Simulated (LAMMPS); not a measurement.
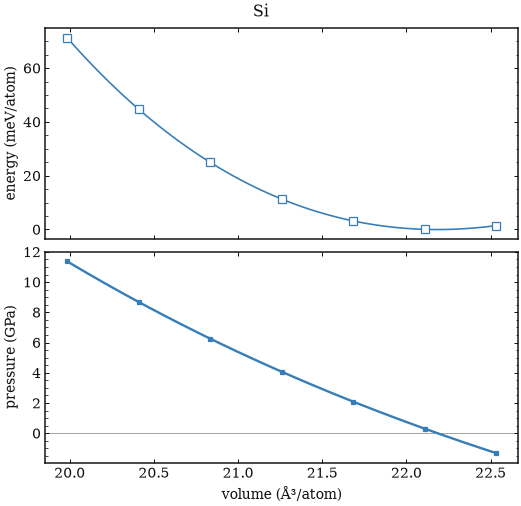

Plotted: energy and pressure against volume for Si, space group I4/mmm (No. 139).

Cell as given: a = 5.081 Å, b = 5.081 Å, c = 5.081 Å, α = 98.23°, β = 98.23°, γ = 135.53°; 4 atoms.

Computed with LAMMPS 22 Jul 2025 update 4: interatomic potential or force field; energies at scaled volumes of the given cell, shape and fractions fixed unless a setting frees them, counted from the fit's minimum, third-order Birch-Murnaghan fit.

```csv
setting,value
method,MEAM
potentials,library.meam
```

### How stiff is the solid, and where is its volume at rest?

A third-order Birch–Murnaghan fit gives V0 = 22.18 Å³/atom, B0 = 87.4 GPa and B′ = 4.2.

### How does the pressure vary with volume?

It falls from 11.38 GPa at volume 19.98 Å³/atom to −1.32 GPa at 22.53 Å³/atom, and changes sign near 22.19 Å³/atom.

Caveats: shape and atomic fractions are frozen while scaling, which makes layered, chain and framework solids too stiff.

The computed values:

```tsv
volume (Å³/atom)	energy (meV/atom)	pressure (GPa)
19.98	71.35	11.38
20.41	44.78	8.69
20.83	24.99	6.26
21.26	11.32	4.07
21.68	3.20	2.09
22.11	0.07	0.30
22.53	1.47	-1.32
```

The LAMMPS run behind this took 0.12 s of wall time on one thread of Intel Xeon Platinum 8259CL (Skylake/Cascade Lake). Launch command: `lmp -in in.lammps -log none -nocite`. The host was shared with other jobs, which can slow a run.
